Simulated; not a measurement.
Al16CuN16 (charge +1): geometry relaxation (part 1 of 3)

System: Al16CuN16 (defect cell, 33 atoms in the cell, total charge +1).
Method: DFT PBE, scalar-relativistic, plane waves, PAW, spin-polarised.

The structure derives from a Materials Project entry. It belongs to a series of runs on one base structure; here: Cu interstitial, charge +1, atoms relaxed at the host's cell, started again with a moment of 2 μB.

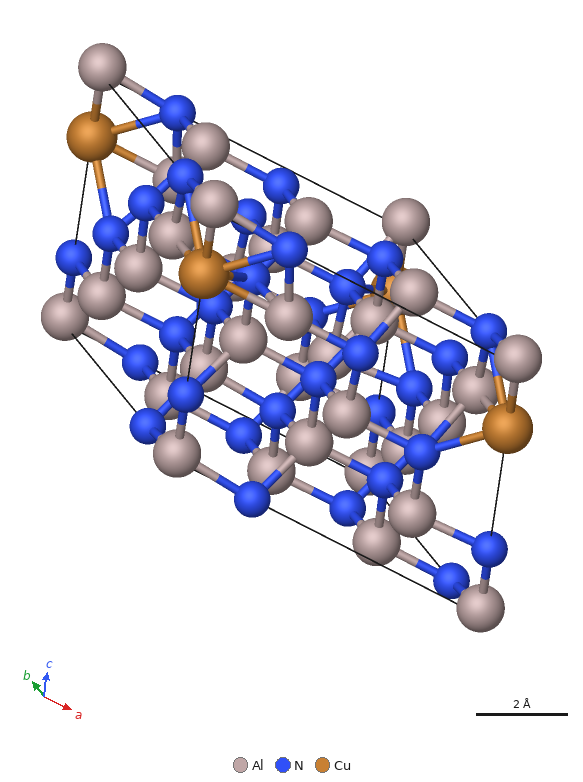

The input geometry (ball-and-stick view of the cell of the calculation, seen at an oblique angle). An atom can appear more than once, as a periodic image.

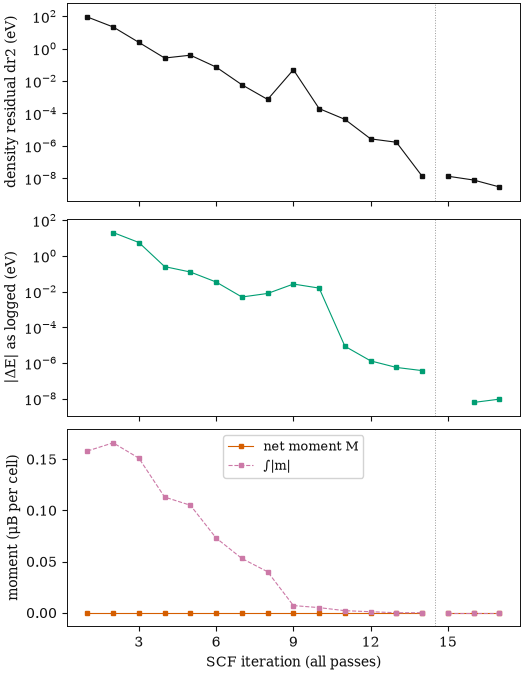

Convergence of the self-consistent field: density residual dr2, size of the energy change and magnetic moment against the SCF iteration. The dotted lines part the SCF passes of the relaxation: geometry steps, rejected trials and re-solves on a re-selected basis. The passes take 14 and 3 iterations. The net moment stays at 0.0 μB per cell, and ∫|m| falls to zero.

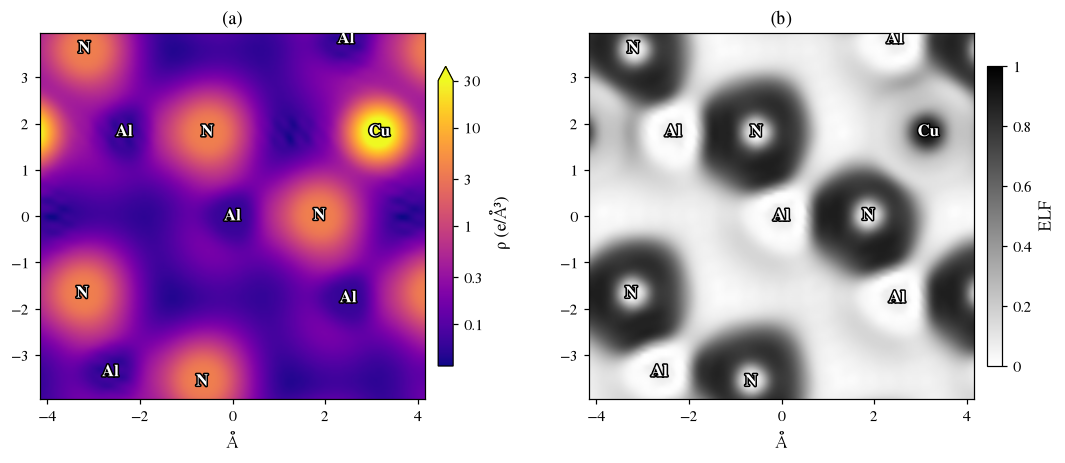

(a) valence electron density; (b) ELF on the (001) plane of the calculation cell. Al–Cu (2.13 Å): ρ at the midpoint is about 0.45 e/Å³; the ELF is about 0.30 at the midpoint. Cu–N (2.21 Å): ρ is about 0.45 e/Å³ halfway; the ELF is about 0.20 at the midpoint. Al–N (1.89 Å): the density is about 0.69 e/Å³ at the midpoint; the ELF is about 0.90 at the midpoint. Al–N (2.00 Å): ρ at the midpoint is about 0.57 e/Å³; the ELF is about 0.85 at the midpoint. Away from the nuclei the density in this plane falls to 0.04 e/Å³ at its lowest. The strong features right at Cu lie inside the PAW spheres (semicore, d or f shells) and say nothing about bonding. In a PAW calculation such maps are meaningful between the atoms, not at the nuclei.

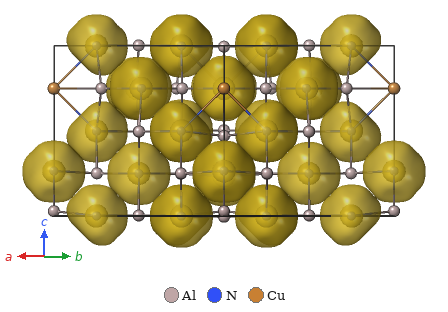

Isosurface of the electron localisation function at 0.65 (yellow), seen along [110]. Core shells and regions of very low density are left out. Sticks mark near contacts. The outline is the calculation cell. Along the contacts the grid gives the following. Al–Cu (2.13 Å): the ELF is about 0.30 at the midpoint.

These pictures come from the run below.

## Input file
```yaml
crystal:
  lattice:
    - [4.4031742003, -4.4031742003, 4.4031742003]
    - [-4.4031742003, 4.4031742003, 4.4031742003]
    - [-4.4031742003, -4.4031742003, -4.4031742003]
  atoms:
    - { symbol: Al, position: [0.2534345964, 0.7528261433, 0.0029092276] }
    - { symbol: Al, position: [0.5015512352, 0.7455144331, 0.7498677342] }
    - { symbol: Al, position: [0.7212413405, 0.7195276779, 0.4707911159] }
    - { symbol: Al, position: [0.0002875974, -0.0014609986, 1.0286894368] }
    - { symbol: Al, position: [0.2796517096, -0.0014566248, 0.7499293399] }
    - { symbol: Al, position: [0.0003972747, 0.7456298777, 0.2510363868] }
    - { symbol: Al, position: [0.7546143046, 0.2516823692, 0.0029520677] }
    - { symbol: Al, position: [0.5015795166, -0.0013901252, 0.4968229725] }
    - { symbol: Al, position: [0.7473558154, -0.0013724217, 0.2509904322] }
    - { symbol: Al, position: [0.0003718088, 0.277827205, 0.7499982858] }
    - { symbol: Al, position: [0.4992173235, 0.49742586, -0.0043538128] }
    - { symbol: Al, position: [0.2533884619, 0.2515843861, 0.5040326749] }
    - { symbol: Al, position: [0.7472772878, 0.4997620333, 0.749814154] }
    - { symbol: Al, position: [0.4991630124, 0.2444098648, 0.2486973867] }
    - { symbol: Al, position: [0.0003804769, 0.4997699775, 0.4968396004] }
    - { symbol: Al, position: [0.2461726353, 0.4974637098, 0.248722009] }
    - { symbol: "N", position: [0.2513532753, -0.0013902061, 0.0007282269] }
    - { symbol: "N", position: [0.5156938844, -0.0013883976, 0.7498749154] }
    - { symbol: "N", position: [0.749518648, -0.0013536705, 0.4989805209] }
    - { symbol: "N", position: [0.0003777355, 0.2495811432, 0.0007526452] }
    - { symbol: "N", position: [0.2512365276, 0.2495056629, 0.7498376974] }
    - { symbol: "N", position: [0.0003560859, -0.00138163, 0.2648759126] }
    - { symbol: "N", position: [0.7503796212, 0.498614199, -0.0001626137] }
    - { symbol: "N", position: [0.5003509685, 0.2485909464, 0.4998553471] }
    - { symbol: "N", position: [0.7503665836, 0.2486539105, 0.2498891718] }
    - { symbol: "N", position: [0.0003546944, 0.5138801689, 0.7498695001] }
    - { symbol: "N", position: [0.5003783966, 0.7486112659, -0.0001303763] }
    - { symbol: "N", position: [0.2503693847, 0.4985934539, 0.4998503256] }
    - { symbol: "N", position: [0.749412789, 0.7476296633, 0.7497781438] }
    - { symbol: "N", position: [0.485169777, 0.4834339985, 0.2346603843] }
    - { symbol: "N", position: [0.0004398916, 0.7477402964, 0.4989635839] }
    - { symbol: "N", position: [0.2503885172, 0.7486430421, 0.2498633405] }
    - { symbol: Cu, position: [0.0006335988, -0.0012637072, 0.7495568346], spin: 2.0 }
  host:
    lattice:
      - [0.0, 2.2015871002, 2.2015871002]
      - [2.2015871002, 0.0, 2.2015871002]
      - [2.2015871002, 2.2015871002, 0.0]
    atoms:
      - { symbol: Al, position: [0.0, 0.0, 0.0] }
      - { symbol: "N", position: [0.75, 0.75, 0.75] }
total_charge: 1
basis:
  ecutwfc: 420
  xc_grid: 2
kpoints:
  mp_grid: { grid: [2, 2, 2], shift: [0.5, 0.5, 0.5] }
hamiltonian:
  xc: pbe
scf:
  occupations: { method: gaussian, width: 0.01 }
output:
  forces: true
  stress: false
  eigenvalues: true
  populations: true
  charged_corrections:
    defect_position: [0.0, 0.0, 0.75]
    epsilon: [[8.6591, 0.0, 0.0], [0.0, 8.6591, 0.0], [0.0, 0.0, 8.6591]]
  write_density: true
  write_potential: true
  elf: true
  volumetric_format: npy
magnetization:
  spin_polarized: true
relax:
  adjacent_minimum: "off"
  f_tol: 0.025
  max_steps: 45
```

Command:
```bash
dft run input.yaml --threads 4 --pin off --max-ram 10240MiB --backend cpu --events-out ev --progress --plain --runs-dir out
```

## Log
```
Engine: dft, x86_64-unknown-linux-gnu
Pseudopotentials: kind: paw
Pseudopotential: Al, paw, valence charge 3, recommended cutoff 420 eV (normal), Al.paw
Pseudopotential: N, paw, valence charge 5, recommended cutoff 420 eV (normal), N.paw
Pseudopotential: Cu, paw, valence charge 19, recommended cutoff 420 eV (normal), Cu.paw
Functional definition: PBE
  parameter kappa = 0.804
  parameter beta = 0.06672455060314922
  exchange = pbe_x(kappa = kappa, mu = beta*pi^2/3)
  correlation = pbe_c(beta = beta)
Crystal: 33 atoms, lattice volume = 341.474 Å³
Basis set: ecut = 420 eV, 6699 PW (Γ), exchange–correlation on 108×108×108 points (8 copies of the dense FFT grid, shifted against one another)
Bands: 107, of which v1, the nominal top of the filled ones, is band 73 counted from 1 (72 counted from 0)
Symmetry: 1 space group operations
Space group: P1 (ITA 1), of the structure as read, at distance tolerance 7.0e-5 Å
Magnetic group: BNS 1.1 (UNI 1), of the structure as read, at distance tolerance 7.0e-5 Å
k-points: 4 of 8 (time reversal used)
Non-local potential: Al, projectors of the file, l = 0: 2, l = 1: 2, l = 2: 1
Non-local potential: N, projectors of the file, l = 0: 2, l = 1: 2, l = 2: 1
Non-local potential: Cu, projectors of the file, l = 0: 3, l = 1: 2, l = 2: 3, l = 3: 1
PAW form: soft (Blöchl's): semilocal exchange-correlation on the pseudo side does not see the compensation charge
PAW one-centre angular grid: Al, 110 points (default); XC on 64 Gauss nodes
PAW one-centre angular grid: N, 110 points (default); XC on 64 Gauss nodes
PAW one-centre angular grid: Cu, 590 points (default); XC on 64 Gauss nodes
Initial density: superposition of atomic densities (chi_scale 0.1, normalization cell, long waves kept (reshape's long-wave potential 0.23 eV rms))
Starting moments: Σ|m| = 2 μB on 1 of 33 sites
Initial wavefunctions: pseudopotential atomic-orbital guess
Functional: x = pbe(κ = 0.804, μ = 0.2195149727645171), c = pbe(β = 0.06672455060314922)
SCF iter   1: F=—  HF=-21441.880683 eV  |F-HF|=—  |Δ(HF+E_count)|=         —  Δρ=1.07e-1 (↑7.05e-2 ↓1.07e-1)  dr2=9.07e1  dr2_m=8.19e0  M=0.000 μB ∫|m|=0.158 μB  β_m=0.30  ethr=3.10e-3  ⟨swp⟩=6.0  Hψ=3674  notcnv=0  defer=109
preconditioner: auto → Resta (q_TF=auto, 2.368 Å⁻¹)  ε∞=3.7  [insulator: Δε(μ)=5.002 eV  Ē_g=14.242 eV  σ=0.010 eV  W_gap=1.00  n_scr=78 (ndim 8)  ℏωp=23.6 eV  f_vac=0.000  D(μ)=0.00/eV (n_scr^D=0)  ε∞_Penn≈3.7]
spin=Collinear: Resta preconditioning applied to the charge; magnetization (m = ρ↑ − ρ↓) channel mixes plain (no charge-response kernel on spin).
SCF iter   2: F=—  HF=-21421.506326 eV  |F-HF|=—  |Δ(HF+E_count)|=    2.04e1  Δρ=5.46e-2 (↑4.27e-2 ↓5.46e-2)  dr2=2.20e1  dr2_m=3.96e0  M=0.000 μB ∫|m|=0.166 μB  β_m=0.30  ethr=3.10e-3  ⟨swp⟩=3.0  Hψ=1628  notcnv=0  defer=240
SCF iter   3: F=—  HF=-21415.873024 eV  |F-HF|=—  |Δ(HF+E_count)|=    5.63e0  Δρ=3.22e-2 (↑3.22e-2 ↓2.86e-2)  dr2=2.45e0  dr2_m=1.99e0  M=0.000 μB ∫|m|=0.151 μB  β_m=0.30  ethr=3.10e-3  ⟨swp⟩=3.0  Hψ=1822  notcnv=0  defer=216
SCF iter   4: F=—  HF=-21415.621806 eV  |F-HF|=—  |Δ(HF+E_count)|=   2.51e-1  Δρ=2.13e-2 (↑1.69e-2 ↓2.13e-2)  dr2=2.65e-1  dr2_m=1.05e0  M=0.000 μB ∫|m|=0.113 μB  β_m=0.30  ethr=1.68e-3  ⟨swp⟩=2.0  Hψ=1632  notcnv=0  defer=216
SCF iter   5: F=—  HF=-21415.747123 eV  |F-HF|=—  |Δ(HF+E_count)|=   1.25e-1  Δρ=1.90e-2 (↑1.90e-2 ↓7.26e-3)  dr2=3.97e-1  dr2_m=5.29e-1  M=0.000 μB ∫|m|=0.105 μB  β_m=0.30  ethr=1.82e-4  ⟨swp⟩=3.0  Hψ=1334  notcnv=0  defer=216
SCF iter   6: F=—  HF=-21415.712723 eV  |F-HF|=—  |Δ(HF+E_count)|=   3.44e-2  Δρ=1.19e-2 (↑1.19e-2 ↓7.64e-3)  dr2=7.31e-2  dr2_m=2.93e-1  M=0.000 μB ∫|m|=0.073 μB  β_m=0.30  ethr=1.82e-4  ⟨swp⟩=2.0  Hψ=1235  notcnv=0  defer=216
SCF iter   7: F=—  HF=-21415.717705 eV  |F-HF|=—  |Δ(HF+E_count)|=   4.98e-3  Δρ=7.77e-3 (↑7.77e-3 ↓6.49e-3)  dr2=5.91e-3  dr2_m=1.58e-1  M=0.000 μB ∫|m|=0.053 μB  β_m=0.30  ethr=5.01e-5  ⟨swp⟩=3.0  Hψ=1063  notcnv=0  defer=216
Mixer restart at iter 7: flushing history
spin-set hold released at iteration 7 (site moments contracting): the magnetisation degrees of freedom join the quasi-Newton model from the next iteration; the mixer history was flushed
SCF iter   8: F=—  HF=-21415.725570 eV  |F-HF|=—  |Δ(HF+E_count)|=   7.87e-3  Δρ=5.29e-3 (↑5.18e-3 ↓5.29e-3)  dr2=7.32e-4  dr2_m=8.54e-2  M=0.000 μB ∫|m|=0.040 μB  β_m=0.65  ethr=4.05e-6  ⟨swp⟩=2.0  Hψ=1262  notcnv=0  defer=216
SCF iter   9: F=—  HF=-21415.752117 eV  |F-HF|=—  |Δ(HF+E_count)|=   2.65e-2  Δρ=2.80e-3 (↑2.80e-3 ↓2.16e-3)  dr2=5.01e-2  dr2_m=3.17e-4  M=0.000 μB ∫|m|=0.007 μB  β_m=0.47  ethr=5.02e-7  ⟨swp⟩=3.5  Hψ=1634  notcnv=0  defer=216
SCF iter  10: F=—  HF=-21415.736371 eV  |F-HF|=—  |Δ(HF+E_count)|=   1.57e-2  Δρ=1.59e-4 (↑1.59e-4 ↓1.56e-4)  dr2=1.99e-4  dr2_m=1.55e-5  M=0.000 μB ∫|m|=0.005 μB  β_m=0.70  ethr=5.02e-7  ⟨swp⟩=3.6  Hψ=1766  notcnv=0  defer=216
SCF iter  11: F=—  HF=-21415.736379 eV  |F-HF|=—  |Δ(HF+E_count)|=   8.66e-6  Δρ=8.93e-5 (↑5.48e-5 ↓8.93e-5)  dr2=4.30e-5  dr2_m=3.31e-6  M=0.000 μB ∫|m|=0.002 μB  β_m=0.83  ethr=1.36e-7  ⟨swp⟩=1.9  Hψ=916  notcnv=0  defer=216
SCF iter  12: F=—  HF=-21415.736381 eV  |F-HF|=—  |Δ(HF+E_count)|=   1.31e-6  Δρ=1.97e-5 (↑1.97e-5 ↓1.59e-5)  dr2=2.68e-6  dr2_m=1.39e-7  M=0.000 μB ∫|m|=0.001 μB  β_m=0.92  ethr=1.07e-8  ⟨swp⟩=21.2  Hψ=8770  notcnv=0
SCF iter  13: F=—  HF=-21415.736381 eV  |F-HF|=—  |Δ(HF+E_count)|=   5.63e-7  Δρ=1.38e-5 (↑1.38e-5 ↓1.01e-5)  dr2=1.66e-6  dr2_m=2.50e-8  M=0.000 μB ∫|m|=0.000 μB  β_m=0.77  ethr=1.84e-9  ⟨swp⟩=9.1  Hψ=5264  notcnv=0
SCF iter  14: F=-21415.736381 eV  HF=-21415.736381 eV  |F-HF|=8.24e-9  |Δ(HF+E_count)|=   3.74e-7  Δρ=1.61e-6 (↑1.15e-6 ↓1.61e-6)  dr2=1.32e-8  dr2_m=2.08e-9  M=0.000 μB ∫|m|=0.000 μB  ethr=1.14e-9  ⟨swp⟩=7.9  Hψ=4427  notcnv=0
WARN: the starting moments were not kept: the SCF closed with an absolute magnetisation of 6.8e-5 μB, where they sum to 2 μB in size (1 site). That is at most 0.1 of that sum. Measured as dr2_m measures the in/out step, that magnetisation stands 4.7e-10 eV from none, at or under the dr2_threshold of 1.6e-5 eV: it is no larger than a step whose dr2_m would equal this threshold. The system may hold no moment; this SCF shows only that its start led to no more than that. To try another start: raise the starting moments (crystal.atoms[].spin, magnetization.per_species, magnetization.initial_magnetization, or on a non-collinear deck that types none of these the spinor_matrix: blocks that start its atoms; where the total moment is fixed, keep their sum and leave initial_magnetization as it is; typed ones take the place of any that the run laid by itself, positive ones on a crystal's lanthanoids without a Hubbard term where scf.initial_density.shell_occupations: [] is typed) or, if the notice of its spin-set hold's release reads "site moments contracting" or "site moments show no strong build", lengthen the hold (scf.mixing.spin_hold: { on: { confirm: 4 } }). Each may lead to a state that holds a moment. A second SCF, from the converged charge density, with the starting moments and any scf.initial_density.shell_occupations laid on it anew, would have followed, and was not run: the deck does not ask for one (magnetization.retry_lost_moments is false, the default). To let it run, set magnetization.retry_lost_moments: true and run the deck again, where that key's refused combinations let it; where memory then withholds it, that run's warning says so.
SCF 1 converged in 14 iterations: F = -21415.736381 eV  dr2 = 1.32e-8
  greatest PAW one-centre occupation: 1.000 electrons in one spin orbital (limit 2), on the Cu atom at site 32 (counted from 0), in its partial waves of l = 0
relax step   1: F+E_penalty+E_count = -21415.73638097 eV  Δ(F+E_penalty+E_count) = +0.000e0 eV  max|allowed force component| = 1.237e-2 eV/Å  Δτ_max = 0.0000 Å  (14 SCF iters, dr2 threshold 1.56e-5 eV, accepted)
Initial density: handed on by an earlier stage of this run
Starting moments: Σ|m| = 2 μB on 1 of 33 sites; this step starts from the density that it was given
Initial wavefunctions: those handed on with the density
iter 1 solved again at ethr=8.91e-12 eV; its pass at ethr=3.10e-3 eV (dr2=1.30e-8 eV) is discarded
SCF iter   1: F=—  HF=-21415.736381 eV  |F-HF|=—  |Δ(HF+E_count)|=         —  Δρ=1.61e-6 (↑1.15e-6 ↓1.61e-6)  dr2=1.32e-8  dr2_m=2.08e-9  M=0.000 μB ∫|m|=0.000 μB  β_m=0.30  ethr=8.91e-12  ⟨swp⟩=1.0  Hψ=2048  notcnv=0
preconditioner: auto → Resta (q_TF=auto, 2.368 Å⁻¹)  ε∞=4.4  [insulator: Δε(μ)=2.757 eV  Ē_g=12.812 eV  σ=0.010 eV  W_gap=1.00  n_scr=78 (ndim 8)  ℏωp=23.6 eV  f_vac=0.000  D(μ)=0.00/eV (n_scr^D=0)  ε∞_Penn≈4.4]
spin=Collinear: Resta preconditioning applied to the charge; magnetization (m = ρ↑ − ρ↓) channel mixes plain (no charge-response kernel on spin).
iter 2 did not close the SCF: its close was put off for a magnetic moment that had not settled (scf_convergence_deferred on its scf_iter line)
SCF iter   2: F=-21415.736381 eV  HF=-21415.736381 eV  |F-HF|=5.79e-9  |Δ(HF+E_count)|=   6.16e-9  Δρ=1.35e-6 (↑7.88e-7 ↓1.35e-6)  dr2=7.67e-9  dr2_m=1.33e-9  M=0.000 μB ∫|m|=0.000 μB  β_m=0.65  ethr=8.91e-12  ⟨swp⟩=6.0  Hψ=3271  notcnv=0
SCF iter   3: F=-21415.736381 eV  HF=-21415.736381 eV  |F-HF|=5.10e-9  |Δ(HF+E_count)|=   9.42e-9  Δρ=6.97e-7 (↑6.97e-7 ↓5.10e-7)  dr2=2.88e-9  dr2_m=7.50e-11  M=0.000 μB ∫|m|=0.000 μB  ethr=5.25e-12  ⟨swp⟩=4.0  Hψ=3715  notcnv=0
the starting moments were not kept: the SCF closed with an absolute magnetisation of 1.3e-5 μB, where they sum to 2 μB in size (1 site). That is at most 0.1 of that sum. Measured as dr2_m measures the in/out step, that magnetisation stands 1.5e-11 eV from none, at or under the dr2_threshold of 1.0e-7 eV: it is no larger than a step whose dr2_m would equal this threshold.
SCF 2 converged in 3 iterations: F = -21415.736381 eV  dr2 = 2.88e-9
```

The PBE relaxation behind this (33 atoms in its input) needed 16 s of wall time on 4 threads of Intel Xeon 6975P-C (Granite Rapids), with a peak memory of 1.1 GiB. The machine was shared, and the program was a development build.
